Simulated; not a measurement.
# How the field shapes the ³⁹K line of K₂S₂O₇

K₂S₂O₇ in the monoclinic space group C2/c. The field gradients at the nuclei come from a PBEsol calculation by the program. ³⁹K has spin 3/2. Drawn is its central transition under fast spinning, to second order in the quadrupolar coupling, with 8.0 ppm of broadening; dotted lines mark the isotropic shift.

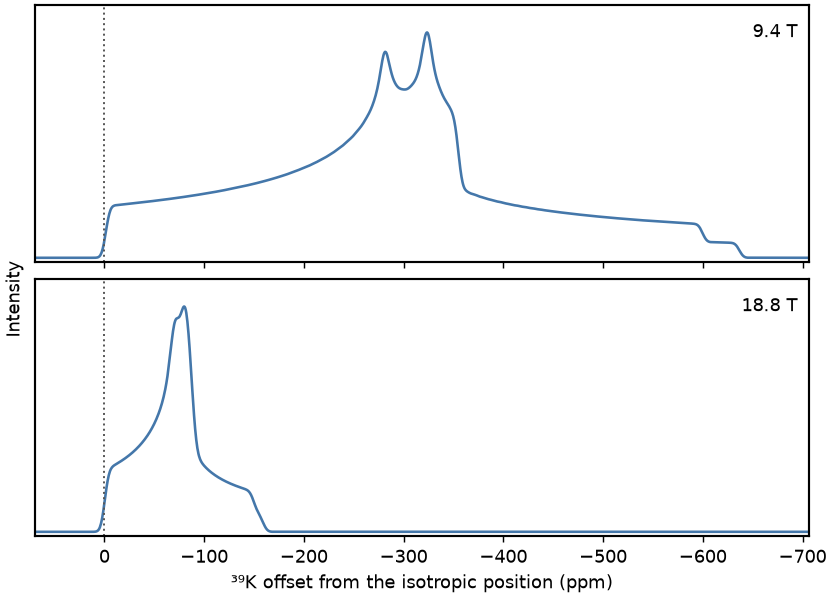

| site | neighbours | atoms in the computed cell | C_Q (MHz) | η |
| --- | --- | --- | --- | --- |
| K | nine O at 2.71 to 3.26 Å | 4 | 1.78 | 0.87 |

One site gives one such line: its steps and horns come from crystallites in all orientations, not from several sites. The second-order effect pulls the line to the right of its isotropic position, the centre of gravity of K by 282.9 ppm at 9.4 T and by 70.7 ppm at 18.8 T. In ppm it falls with the square of the field, so the line also narrows by the same factor, 4.0.

Cost of the run (SCF and fields at the nuclei, PBEsol, K2S2O7, 22 atoms, k-mesh 3×3×3, cutoff 420 eV): 2.4 s of wall time on 8 threads of Arm Neoverse V2, shared host.
